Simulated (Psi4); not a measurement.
# A workflow on C2H4O (oxirane)

Wanted: a structure relaxation (HF-3c/MINIX), then the harmonic vibrations, then a single-point energy (MP2/def2-TZVPP) of C2H4O (oxirane). 

The calculation is run with Psi4 1.11.

**What is known from experiment.**

Oxirane is a three-membered ring of two CH$_2$ groups bridged by oxygen, with $C_{2v}$ symmetry; its $b$ axis is the twofold axis through the oxygen atom, its $a$ axis runs along the C–C direction, and its $c$ axis is normal to the ring [3]. The ground-state rotational constants of the main isotopologue, from millimetre and submillimetre spectra of the room-temperature gas, are $A = 25483.86273(9)$, $B = 22120.87303(7)$ and $C = 14097.82581(8)$ MHz in the A reduction, representation I$^r$ [1]. Figures in parentheses are one standard deviation in the last digits, here and below.

The same reduction and representation serve for two rarer species observed in natural abundance. With one $^{13}$C the constants are $A = 25291.99778(17)$, $B = 21597.97459(13)$ and $C = 13825.77925(14)$ MHz; with $^{18}$O they are $A = 23992.43450(20)$, $B = 22121.17197(14)$ and $C = 13628.24006(9)$ MHz [1]. Because oxygen lies on the $b$ axis, its substitution lowers $A$ and $C$ but leaves $B$ within 0.3 MHz of the main species.

Deuterated samples were synthesized, and their constants are given in the S reduction, representation III$^l$. For c-C$_2$H$_3$DO they are $A = 24252.67022(4)$, $B = 19905.49384(4)$ and $C = 13327.59208(5)$ MHz [2]. For c-CD$_2$CH$_2$O, with both deuterium atoms on one carbon, they are $A = 23062.78667(4)$, $B = 18013.45132(3)$ and $C = 12727.73591(3)$ MHz [3]. For the main species, changing the reduction or representation moves the constants by up to a few hundredths of a megahertz [1], far more than the fit uncertainties, so the convention has to be matched before the last digits are compared.

All these constants include zero-point vibration, which typically places them below the values for the static equilibrium structure by something of the order of 1%.

The dipole moment of the main isotopologue lies along $b$ and is 1.90 D [1][2][3]. All three papers take it from one earlier measurement, raised by 0.02 D to follow a newer reference value for the dipole of OCS.

Sources

[1] "Rotational spectroscopy of isotopic oxirane, $c$-C$_2$H$_4$O" (2022, arXiv:2201.09266)
[2] "Rotational spectroscopy of mono-deuterated oxirane ($c$-C$_2$H$_3$DO) and its detection towards IRAS 16293$-$2422 B" (2022, arXiv:2209.01414)
[3] "Rotational spectroscopy of oxirane-\textit{2,2}-$d_2$, $c$-CD$_2$CH$_2$O, and its tentative detection toward IRAS 16293$-$2422~B" (2023, arXiv:2304.12045)

This is context; the session makes no direct comparison.

### 1 The molecule

C2H4O: 7 atoms, total charge 0, spin state singlet. SMILES: `C1CO1`. The shape is that of a PBE0-D4/def2-TZVP optimisation. The run starts from this shape.

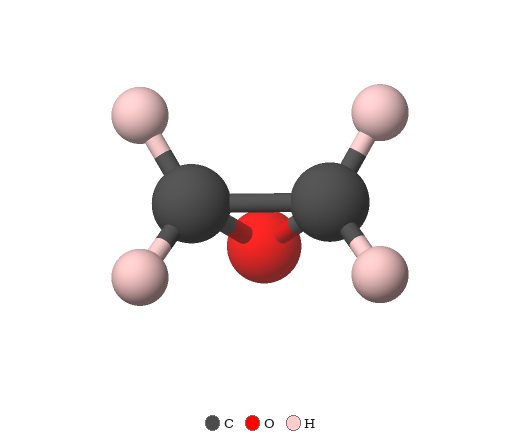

Viewed from a chosen angle; carbon dark grey, oxygen red, hydrogen pink.

### 2 A structure relaxation at HF-3c/MINIX (density fitting) (run 1)

File calc.in:

```
memory 1600 MB

molecule molecule1 {
  0 1
  C     -0.604500    -0.272900    -0.303700
  C      0.650000     0.164200     0.297000
  O     -0.339900     1.100600    -0.086300
  H     -0.619200    -0.584700    -1.344900
  H     -1.378400    -0.703100     0.326900
  H      0.797000     0.054800     1.368500
  H      1.556200     0.173200    -0.303300
  units angstrom
}

set geom_maxiter 60

opt('hf-3c')
```

Launch:

```sh
$ psi4 -i calc.in -o calc.out -n 1
```

calc.out:

```text
[...]
  Running in c1 symmetry.
[...]
  Nuclear repulsion =   75.707398097894185
[...]
  Multiplicity = 1
[...]
  Nalpha       = 12
  Nbeta        = 12
[...]
    Number of basis functions: 19
[...]
   @DF-RHF iter   1:  -151.78890447472330   -1.52113e+00   1.66621e-02 ADIIS/DIIS
[...]
   @DF-RHF iter   5:  -151.86482849106233   -5.40012e-13   6.51925e-09 DIIS
[...]
    Orbital Energies [Eh]
    ---------------------
    Doubly Occupied:
       1A    -20.351274     2A    -11.238600     3A    -11.236513
       4A     -1.410047     5A     -0.931803     6A     -0.866954
       7A     -0.707366     8A     -0.637620     9A     -0.550941
      10A     -0.529427    11A     -0.440652    12A     -0.440072
[...]
  @DF-RHF Final Energy:  -151.86482849106233
   => Energetics <=
    Nuclear Repulsion Energy =             74.2298821801910833
    One-Electron Energy =                -353.4266911799501827
    Two-Electron Energy =                 127.3720758217343416
    Total Energy =                       -151.8648284910623261
[...]
 Multipole Moments:
 ------------------------------------------------------------------------------------
     Multipole            Electronic (a.u.)      Nuclear  (a.u.)        Total (a.u.)
 ------------------------------------------------------------------------------------
 L = 1.  Multiply by 2.5417464519 to convert [e a0] to [Debye]
 Dipole X            :         -0.4966575            0.7448339            0.2481765
 Dipole Y            :          1.5815994           -2.3719142           -0.7903148
 Dipole Z            :         -0.1135615            0.1703071            0.0567455
 Magnitude           :                                                    0.8303066
[...]
  -Total Gradient:
     Atom            X                  Y                   Z
    ------   -----------------  -----------------  -----------------
       1        0.000005084482     0.000007331694     0.000003197191
       2       -0.000008371708     0.000003192083    -0.000003288284
       3        0.000001002653    -0.000003472209     0.000000453618
       4        0.000000651194    -0.000002757414    -0.000012734919
       5       -0.000008573216    -0.000003806757     0.000008112107
       6        0.000000464896    -0.000000889748     0.000012145410
       7        0.000009741698     0.000000402351    -0.000007885123
[...]
    Final optimized geometry and variables:
    Molecular point group: c1
    Full point group: C1
    Geometry (in Angstrom), charge = 0, multiplicity = 1:
    C           -0.519841966918    -0.632067086797    -0.280835253956
    C            0.775130569526    -0.180895878659     0.339207572248
    O           -0.241667064751     0.769585443633    -0.055257661466
    H           -0.528449677249    -0.959977354552    -1.319982851203
    H           -1.287327151066    -1.078296471465     0.351043815430
    H            0.926327412491    -0.307057424495     1.410957384325
    H            1.685203450614    -0.188737458082    -0.260068355382
    Psi4 run time: 0:00:05.96
[...]
```

On the terminal:

```text
Optimizer: Optimization complete!
```

Run time: 7.5 s. Hardware: 1 thread of AMD EPYC 7R43 (Zen 3), shared host; peak memory 0.2 GiB.

Steps, from the record of the run:

| step | energy from the first frame kept (eV) | largest force (eV/Å) |
| --- | --- | --- |
| 0 | 0.0000 | 2.5295 |
| 1 | -0.0871 | 0.2007 |
| 2 | -0.0886 | 0.0570 |
| 3 | -0.0888 | 0.0052 |
| 4 | -0.0888 | 0.0007 |

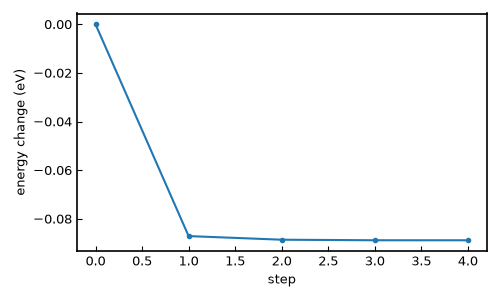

Energy along the run.

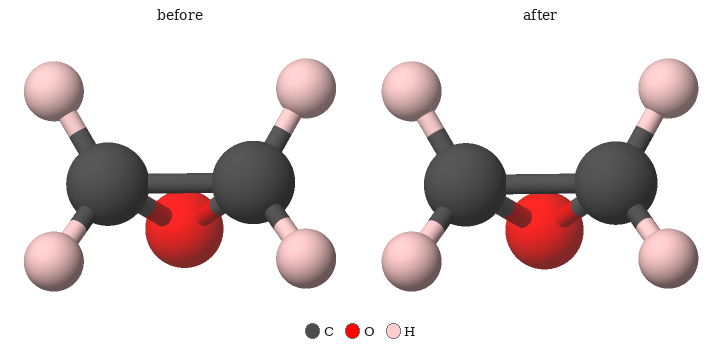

Before and after, at one scale.

After the run. Bond lengths: C1–C2 1.505 Å, C1–O3 1.447 Å, C2–O3 1.447 Å, C1–H4 1.090 Å, C1–H5 1.090 Å, C2–H6 1.090 Å, C2–H7 1.090 Å. Some angles: C1–C2–O3 58.7°, C2–C1–O3 58.7°, C1–O3–C2 62.7°, C1–C2–H6 119.3°, C1–C2–H7 119.3°, O3–C2–H6 116.2°, O3–C2–H7 116.2°, C2–C1–H4 119.3°, C2–C1–H5 119.3°, O3–C1–H4 116.2°.

### 3 The harmonic vibrations at HF-3c/MINIX (density fitting) (run 2)

File calc.inp:

```
memory 1600 mb

molecule mol {
  0 1
  C     -1.17689686    -0.54065631    -0.59135956
  C      1.27024556     0.31193520     0.58035190
  O     -0.65122230     2.10808398    -0.16508081
  H     -1.19316363    -1.16031641    -2.55506468
  H     -2.62723332    -1.38390691     0.60271870
  H      1.55596648     0.07352357     2.60566587
  H      2.99003428     0.29711597    -0.55211561
  units au
}

set {
  t                          400.0
  rotational_symmetry_number 2
}

result, w = frequency("hf-3c", return_wfn=True)
```

Launch:

```sh
$ psi4 calc.inp calc.out -n 1
```

calc.out, shortened:

```text
[...]
  Running in c1 symmetry.
[...]
  Nuclear repulsion =   74.229883218355070
[...]
  Multiplicity = 1
[...]
  Nalpha       = 12
  Nbeta        = 12
[...]
    Number of basis functions: 19
[...]
   @DF-RHF iter   1:  -151.78772991129577   -1.68490e+00   1.69301e-02 DIIS/ADIIS
[...]
  -Total Gradient:
     Atom            X                  Y                   Z
    ------   -----------------  -----------------  -----------------
       1        0.000005002240     0.000007013160     0.000003665910
       2       -0.000008837594     0.000003459793    -0.000003351034
       3        0.000001285881    -0.000003411743     0.000000398726
       4        0.000000592135    -0.000002761490    -0.000013013639
       5       -0.000008349748    -0.000003711005     0.000007953336
       6        0.000000526048    -0.000000989180     0.000012323166
       7        0.000009781039     0.000000400464    -0.000007976465
[...]
   @DF-RHF iter  10:  -151.86482849117007   -1.98952e-13   1.48749e-09 DIIS
[...]
    Orbital Energies [Eh]
    ---------------------
[...]
  @DF-RHF Final Energy:  -151.86482849117007
   => Energetics <=
    Nuclear Repulsion Energy =             74.2298832183550701
    One-Electron Energy =                -353.4266933493968281
    Two-Electron Energy =                 127.3720769585891901
    Total Energy =                       -151.8648284911700728
[...]
 Multipole Moments:
 ------------------------------------------------------------------------------------
     Multipole            Electronic (a.u.)      Nuclear  (a.u.)        Total (a.u.)
 ------------------------------------------------------------------------------------
[...]
  ==> Harmonic Vibrational Analysis <==
[...]
  Freq [cm^-1]                 901.6565            978.3629           1053.9038
[...]
  IR activ [km/mol]             1.9424             18.9330              0.0882
[...]
  Freq [cm^-1]                1130.6261           1255.9359           1281.7390
[...]
  IR activ [km/mol]             0.0000              6.5435              0.0000
[...]
  Freq [cm^-1]                1308.0405           1310.8541           1419.4290
[...]
  IR activ [km/mol]             1.8566              9.7411             11.6977
[...]
  Freq [cm^-1]                1650.7699           1697.3964           3552.0885
[...]
  IR activ [km/mol]             2.6338              0.2719             140.4574
[...]
  Freq [cm^-1]                3577.8122           3695.2236           3701.0408
[...]
```

Run time: 7.2 s. Hardware: 1 thread of AMD EPYC 7R43 (Zen 3), shared host; peak memory 0.22 GiB.

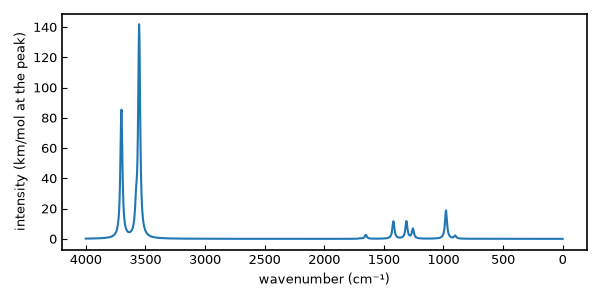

Harmonic infrared spectrum, unscaled, lines broadened by 10 cm⁻¹.

### 4 The energy at MP2/def2-TZVPP (density fitting, density fitting for correlation) (run 3)

File input.in:

```
memory 1.6 GB

molecule {
  C     -0.622787    -0.286103    -0.312934
  C      0.672185     0.165069     0.307109
  O     -0.344612     1.115550    -0.087357
  H     -0.631395    -0.614013    -1.352082
  H     -1.390272    -0.732332     0.318945
  H      0.823382     0.038907     1.378859
  H      1.582258     0.157227    -0.292167
  units angstrom
}

set {
  basis def2-TZVPP
  num_frozen_docc 3
}

e, wfn = energy('mp2', return_wfn=True)
print_variables()
```

Launch:

```sh
$ psi4 -i input.in -o input.out -n 1
```

input.out:

```text
[...]
  Running in c1 symmetry.
[...]
  Nuclear repulsion =   74.229883226889569
[...]
  Multiplicity = 1
[...]
  Nalpha       = 12
  Nbeta        = 12
[...]
    Number of basis functions: 149
[...]
   @DF-RHF iter   1:  -152.87098125283146   -5.94580e-01   2.14868e-03 DIIS/ADIIS
[...]
   @DF-RHF iter  10:  -152.92775558002455   -6.30962e-11   9.18012e-09 DIIS
[...]
    Orbital Energies [Eh]
    ---------------------
    Doubly Occupied:
       1A    -20.572568     2A    -11.290383     3A    -11.289708
       4A     -1.395426     5A     -0.928865     6A     -0.861579
       7A     -0.695925     8A     -0.654429     9A     -0.548337
      10A     -0.545198    11A     -0.453519    12A     -0.440939
[...]
  @DF-RHF Final Energy:  -152.92775558002455
   => Energetics <=
    Nuclear Repulsion Energy =             74.2298832268895694
    One-Electron Energy =                -354.9615272734434370
    Two-Electron Energy =                 127.8038884665293295
    Total Energy =                       -152.9277555800245523
[...]
 Multipole Moments:
 ------------------------------------------------------------------------------------
     Multipole            Electronic (a.u.)      Nuclear  (a.u.)        Total (a.u.)
 ------------------------------------------------------------------------------------
 L = 1.  Multiply by 2.5417464519 to convert [e a0] to [Debye]
 Dipole X            :         -0.4782336            0.7448336            0.2665999
 Dipole Y            :          1.5229289           -2.3719145           -0.8489856
 Dipole Z            :         -0.1093483            0.1703077            0.0609594
 Magnitude           :                                                    0.8919463
[...]
```

Run time: 3.9 s. Hardware: 1 thread of AMD EPYC 7R43 (Zen 3), shared host; peak memory 0.25 GiB.

### 5 Results

```
                                                                  quantity             value
                               run 1, HF-3c/MINIX: total energy at the end     -151.86483 Eh
                                         run 1, HF-3c/MINIX: dipole moment            2.11 D
                                           run 1, HF-3c/MINIX: HOMO energy         -11.97 eV
                                           run 1, HF-3c/MINIX: LUMO energy           9.64 eV
                                         run 1, HF-3c/MINIX: HOMO–LUMO gap          21.62 eV
                            run 2, HF-3c/MINIX: lowest harmonic wavenumber          902 cm⁻¹
                           run 2, HF-3c/MINIX: highest harmonic wavenumber         3701 cm⁻¹
                                     run 2, HF-3c/MINIX: zero-point energy      170.6 kJ/mol
run 2, HF-3c/MINIX: ideal-gas entropy at 400 K (symmetry number 2 as used)  61.1 cal/(mol K)
                                       run 3, MP2/def2-TZVPP: total energy     -153.50386 Eh
                run 3, MP2/def2-TZVPP: HOMO energy (Hartree–Fock orbitals)         -12.00 eV
                run 3, MP2/def2-TZVPP: LUMO energy (Hartree–Fock orbitals)           4.31 eV
              run 3, MP2/def2-TZVPP: HOMO–LUMO gap (Hartree–Fock orbitals)          16.30 eV
        run 3, MP2/def2-TZVPP: correlation energy (3 core orbitals frozen)        -576.1 mEh
```

In words: The optimisation (run 1, HF-3c/MINIX) took 5 steps and changed the energy by -0.089 eV. All 15 modes (run 2, HF-3c/MINIX) are real, so the shape is a minimum at this level.
